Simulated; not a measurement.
**Single-point calculation, with input and output: H2S**

- system: H2S
- method: RKS wB97X-V/def2-TZVPPD

The geometry is one partner of a complex, in the basis of both. The input adds 5 ghost centres (basis functions without nuclei or electrons, not drawn) at the places of a partner molecule, so the energy is that in the basis of the pair. The geometry comes from this level: PBE0-D4/def2-TZVP.

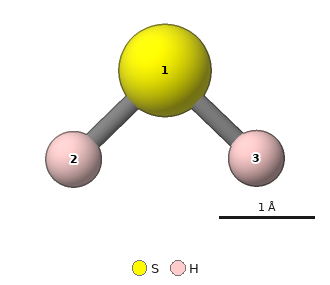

Fig. 1: The structure (ball-and-stick view, seen on its broad side; atoms are numbered from 1 in the order of the input). Bond lengths as drawn: H–S 1.34 Å.

Key numbers:

- outcome: converged
- total energy: −10866.6941 eV
- SCF solution under orbital rotations: stable
- hardware: 4 threads of Arm Neoverse V1, 23 GiB of memory available, shared host
- wall time: 4.4 s (CPU time 16 s)
- peak memory: 0.53 GiB

Input file:
```yaml
crystal:
  periodic: [false, false, false]
  atoms:
    - {symbol: S, position_ang: [0.908262, -0.127064, -2.275159]}
    - {symbol: H, position_ang: [-0.076834, 0.783212, -2.303579]}
    - {symbol: H, position_ang: [0.036676, -1.132997, -2.107251]}
basis:
  gaussian:
    orbitals: "def2-TZVPPD.json"
    ghost_atoms:
      - {symbol: Si, position_ang: [-0.051971, 0.115120, 1.391857]}
      - {symbol: Cl, position_ang: [-1.846361, -0.189539, 0.424771]}
      - {symbol: H, position_ang: [0.547971, 1.373154, 0.897825]}
      - {symbol: H, position_ang: [0.830334, -1.042539, 1.131304]}
      - {symbol: H, position_ang: [-0.347978, 0.220553, 2.840231]}
hamiltonian: {xc: {name: wB97X-V}}
```

Run as:
```bash
dft run in.yaml --threads 4 --pin off --events-out ev --progress --plain --max-ram 9574MiB
```

What the program printed:
```
Functional definition: wB97X-V
  name "wB97X-V"
  cite "Mardirossian & Head-Gordon, Phys. Chem. Chem. Phys. 16, 9904 (2014) doi:10.1039/C3CP54374A"
  cite "Becke, J. Chem. Phys. 107, 8554 (1997) doi:10.1063/1.475007"
  cite "Vydrov & Van Voorhis, J. Chem. Phys. 133, 244103 (2010) doi:10.1063/1.3521275"
  parameter omega = 0.3/bohr
  parameter cx = 0.167
  parameter cx1 = 0.603
  parameter cx2 = 1.194
  parameter css0 = 0.556
  parameter css1 = -0.257
  parameter cos0 = 1.219
  parameter cos1 = -1.850
  parameter b = 6.0
  parameter c = 0.01
  exchange = spin_sum(e_x_unif_sr(omega)*poly(b97_u_x, 1 - cx, cx1, cx2)) + cx*exact_x_sr(omega) + exact_x_lr(omega)
  correlation = spin_sum(e_c_pw_same_spin*poly(b97_u_same, css0, css1))
      + integral(e_c_pw_opposite_spin*poly(b97_u_opposite, cos0, cos1)) + vv10(b, c)
1238 factors; their error is unknown
299 factors; integrals over basis functions are off by at most 4.1e-5 eV
mean field evaluation 1: about -10866.2969 eV, gradient 1.0e1 eV
mean field evaluation 2: about -10866.5996 eV, gradient 6.5e0 eV
mean field evaluation 4: about -10866.6785 eV, gradient 2.2e-1 eV
mean field evaluation 8: about -10866.6941 eV, gradient 1.3e-2 eV
mean field -10866.69407185 eV, -399.3436414308 hartree, gradient 2.0e-5 eV, S^2 0.000000; 0 other end points of the search recorded, 0 dependent functions left out
reference -10866.69406937 eV, -399.3436413395 hartree; 9, 9 occupied and 226, 226 virtual orbitals, 1238 factors
Total energy: -10866.69406937 eV, -399.3436413395 hartree
```
